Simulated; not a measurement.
# CH₅ (doublet): trial inputs and their diagnosis at distance C1–H5 along a hydrogen transfer = 1.301 Å

2 inputs are run for CH₅ (doublet) as typed; the log has to tell whether the result can be used and what must change.

Computed with an electronic-structure code, Gaussian basis. Level: the settings change from run to run.

## Step 1: What is computed

The geometry derives from fragments relaxed apart (PBE0/def2-TZVP) and kept rigid, so it is no stationary point. A hydrogen atom is moved between rigid fragments.

6 atoms, charge 0, spin multiplicity 2.

Atoms are counted from 1 here; the program's logs count them from 0.

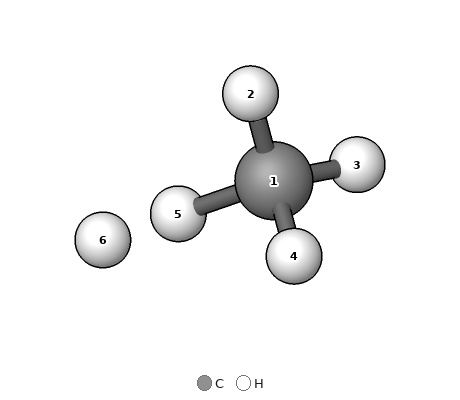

The geometry (carbon grey, hydrogen white); atoms are numbered from 1 in the order of the file.

## Step 2: Try 1

The input, in.yaml:

```yaml
crystal:
  periodic: [false, false, false]
  atoms:
    - {symbol: C, position_ang: [-0.150176, 0.000000, 0.000000]}
    - {symbol: H, position_ang: [-0.513381, 1.027301, 0.000000]}
    - {symbol: H, position_ang: [-0.513381, -0.513650, 0.889668]}
    - {symbol: H, position_ang: [-0.513381, -0.513650, -0.889669]}
    - {symbol: H, position_ang: [1.150824, 0.000000, 0.000000]}
    - {symbol: H, position_ang: [2.178824, 0.000000, 0.000000]}
basis:
  gaussian: {orbitals: STO-3G}
magnetization: {spin_polarized: false, initial_magnetization: 1}
correlation: {method: fic_mrcisd_q, electrons: outside_noble_gas, active_space: {window: {electrons: 1, orbitals: 2}, states: [{multiplicity: 2, weights: [1, 1, 1, 1]}]}}
```

Started as:

```
$ dft run in.yaml --threads 1 --pin off --events-out ev --progress --plain --max-ram 2393MiB
```

The program printed:

```text
Functional definition: HF
  name "HF"
  cite "Fock, Z. Phys. 61, 126 (1930) doi:10.1007/BF01340294"
  parent pbe
  exchange = exact_x
  correlation = 0
142 factors; integrals over basis functions are off by at most 2.6e-8 eV
mean field evaluation 1: about -1091.8710 eV, gradient 6.4e0 eV
mean field evaluation 2: about -1091.9190 eV, gradient 6.3e0 eV
mean field evaluation 4: about -1092.2922 eV, gradient 1.1e0 eV
mean field evaluation 8: about -1092.3376 eV, gradient 2.0e-3 eV
mean field -1092.33758489 eV, -40.1426658316 hartree, gradient 2.8e-6 eV, S^2 0.750000; 0 other end points of the search recorded, 0 dependent functions left out
reference -1092.33758489 eV, -40.1426658316 hartree; 6, 5 occupied and 4, 5 virtual orbitals, 142 factors
Error: 4 states are sought, and the space of determinants holds 2 states of this symmetry and spin
```

Run time: 0.09 s. Hardware: 1 thread of Intel Xeon Platinum 8259CL at 2.50GHz, shared host.

What is wrong: The run stopped with an error. It says: «4 states are sought, and the space of determinants holds 2 states of this symmetry and spin». Cure: ask for fewer states or enlarge the space.

## Step 3: Try 2

The input, in.yaml:

```yaml
crystal:
  periodic: [false, false, false]
  atoms:
    - {symbol: C, position_ang: [-0.150176, 0.000000, 0.000000]}
    - {symbol: H, position_ang: [-0.513381, 1.027301, 0.000000]}
    - {symbol: H, position_ang: [-0.513381, -0.513650, 0.889668]}
    - {symbol: H, position_ang: [-0.513381, -0.513650, -0.889669]}
    - {symbol: H, position_ang: [1.150824, 0.000000, 0.000000]}
    - {symbol: H, position_ang: [2.178824, 0.000000, 0.000000]}
basis:
  gaussian: {orbitals: def2-SVPD}
magnetization: {spin_polarized: false, initial_magnetization: 1}
correlation: {method: fic_mrcisd_q, electrons: outside_noble_gas, active_space: {window: {electrons: 3, orbitals: 3}, states: [{multiplicity: 3, weights: [-1, 1]}]}}
accuracy: high
```

Same command.

The program printed:

```text
Error: set 0 asks for 2 states and needs as many positive weights; it has [-1.0, 1.0]
```

Wall time 0.03 s (1 thread of Intel Xeon Platinum 8259CL at 2.50GHz, shared host).

**Diagnosis.** The run was refused. The states' weights or spin are impossible. Cure: give positive weights and a multiplicity that fits.

## Step 4: Summary

```csv
try,level,ended,cause,time
1,"MRCISD+Q(1,2)/STO-3G",stopped by an error,"4 states are sought, and the space of determinants holds 2 states of this symmetry and spin",0.09 s
2,"MRCISD+Q(3,3)/def2-SVPD",refused,the states' weights or spin are impossible,0.03 s
```

1 stopped by an error, 1 refused.
